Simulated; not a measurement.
Run report: CH6AlN, single-point calculation

CH6AlN, computed with RKS PBE0-D4/def2-TZVPP.

The geometry comes from this level: PBE0-D4/def2-TZVP.

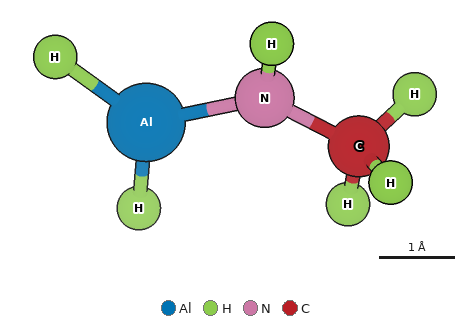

Fig. 1: The input geometry (ball-and-stick view, seen at a tilt). Sticks mark near contacts. Bond lengths as drawn: Al–H 1.58 Å, Al–N 1.77 Å, C–H 1.09 to 1.10 Å, C–N 1.45 Å and H–N 1.01 Å.

### Input file
```yaml
crystal:
  periodic: [false, false, false]
  atoms:
    - {symbol: Al, position_ang: [0.554306, 0.359478, 1.087438]}
    - {symbol: H, position_ang: [0.868772, 1.840639, 1.552336]}
    - {symbol: H, position_ang: [-0.179603, -0.733404, 1.969096]}
    - {symbol: N, position_ang: [1.060963, -0.110234, -0.539542]}
    - {symbol: C, position_ang: [0.897412, -1.386408, -1.201672]}
    - {symbol: H, position_ang: [1.531697, 0.562167, -1.127312]}
    - {symbol: H, position_ang: [1.857412, -1.842397, -1.471692]}
    - {symbol: H, position_ang: [0.383115, -2.084867, -0.537024]}
    - {symbol: H, position_ang: [0.297977, -1.307786, -2.116487]}
basis:
  gaussian: {orbitals: def2-TZVPP}
hamiltonian: {xc: pbe0, dispersion: d4}
output: {orbitals: {seedname: orbitals}}
```

Launched with:
```bash
dft run in.yaml --threads 4 --pin off --events-out ev --progress --plain --max-ram 9574MiB
```

### What the program printed
```
Functional definition: PBE0
  name "PBE0"
  cite "Adamo & Barone, J. Chem. Phys. 110, 6158 (1999) doi:10.1063/1.478522"
  cite "Perdew, Burke & Ernzerhof, Phys. Rev. Lett. 77, 3865 (1996) doi:10.1103/PhysRevLett.77.3865"
  parent pbe
  parameter a = 0.25
  parameter kappa = 0.804
  parameter beta = 0.06672455060314922
  exchange = (1 - a)*pbe_x(kappa = kappa, mu = beta*pi^2/3) + a*exact_x
  correlation = pbe_c(beta = beta)
989 factors; their error is unknown
mean field evaluation 1: about -9208.8750 eV, gradient 6.2e1 eV
mean field evaluation 2: about -9184.7647 eV, gradient 1.1e2 eV
mean field evaluation 4: about -9216.9131 eV, gradient 6.7e0 eV
mean field evaluation 8: about -9217.0108 eV, gradient 5.0e-2 eV
mean field evaluation 16: about -9217.0181 eV, gradient 3.4e-5 eV
mean field -9217.01807815 eV, -338.7191668528 hartree, gradient 3.4e-5 eV, S^2 0.000000; 0 other end points of the search recorded, 0 dependent functions left out
reference -9217.01811294 eV, -338.7191681314 hartree; 16, 16 occupied and 172, 172 virtual orbitals, 989 factors
Total energy: -9217.12626558 eV, -338.7231426674 hartree
```

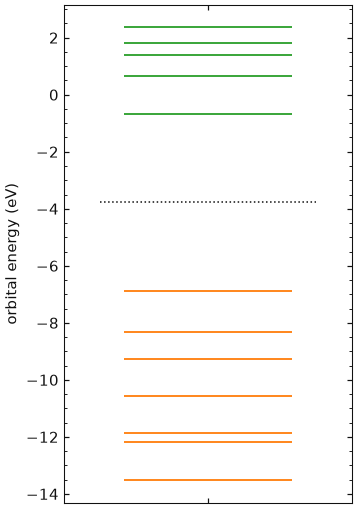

Fig. 2: Orbital energies near the frontier; the dotted line parts filled from empty levels, and levels within 0.02 eV of each other stand side by side. Highest filled −6.88 eV, lowest empty −0.67 eV, 6.21 eV apart.

### Results in brief

| quantity | value |
| --- | --- |
| outcome | converged |
| total energy | −9217.1263 eV |
| mean-field energy | −9217.0181 eV |
| dispersion energy | −0.1082 eV |
| SCF solution under orbital rotations | stable |
| HOMO | −6.88 eV |
| LUMO | −0.67 eV |
| hardware | 4 threads of Intel Xeon @ 2.50GHz, 180 GiB of memory available, shared host |
| wall time | 4.8 s (CPU time 10 s) |
| peak memory | 0.51 GiB |
